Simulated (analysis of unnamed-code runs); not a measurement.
# Potential alignment for Cd_Al in AlP, charge −1

Cd on an Al site in AlP (F4̄3m), in a supercell of 54 atoms by PBEsol in Quantum ESPRESSO. The plot shows how the electrostatic potential at each atom differs from that in the perfect host once the defect carries the charge −1, beside the potential of a point charge in the host's dielectric, repeated with the cell.

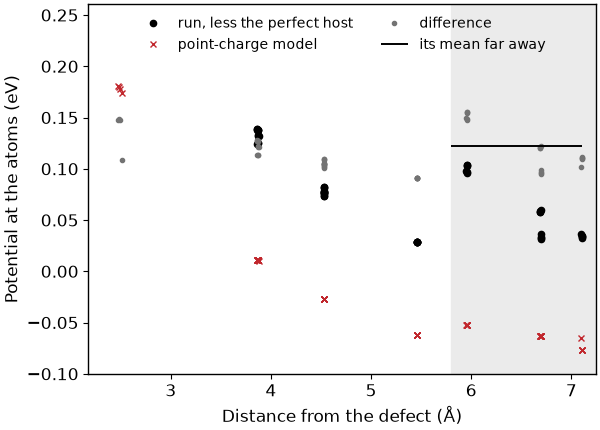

Near the defect the model needn't fit, since the charge is spread out and the atoms there have moved; far away the two should differ by a constant alone. The shaded range begins at 5.8 Å, the radius of the largest sphere that fits into the cell around the defect. Over the 19 atoms there the difference averages 0.122 eV, with a spread of 0.022 eV. The correction to the formation energy is the model's energy plus the charge times that shift: 0.186 + (−1) × (0.122) = 0.064 eV. The marks of four atoms near the defect lie partly outside the plot.

Unless a measurement is named, the values are calculated.

Measured cost of this study's runs, whether or not they are used above (Quantum ESPRESSO's pw.x and pp.x, Al26CdP27, 54 atoms), all on 4 MPI ranks of Arm Neoverse V1, shared host:

| run | level | charge | k-mesh | cutoff | wall time |
| --- | --- | --- | --- | --- | --- |
| relaxation of atoms and post-processing | PBEsol | -1 | – | 367.4 eV | 6.9 min |
| relaxation of atoms and post-processing | PBEsol | -1 | – | 544.2 eV | 13 min |
| SCF and post-processing | PBEsol | -1 | 2×2×2 | 544.2 eV | 5.8 min |
| relaxation of atoms and post-processing | PBEsol, spin-polarised | 0 | – | 544.2 eV | 6.3 min |
| SCF and post-processing | PBEsol, spin-polarised | 0 | 2×2×2 | 544.2 eV | 14 min |
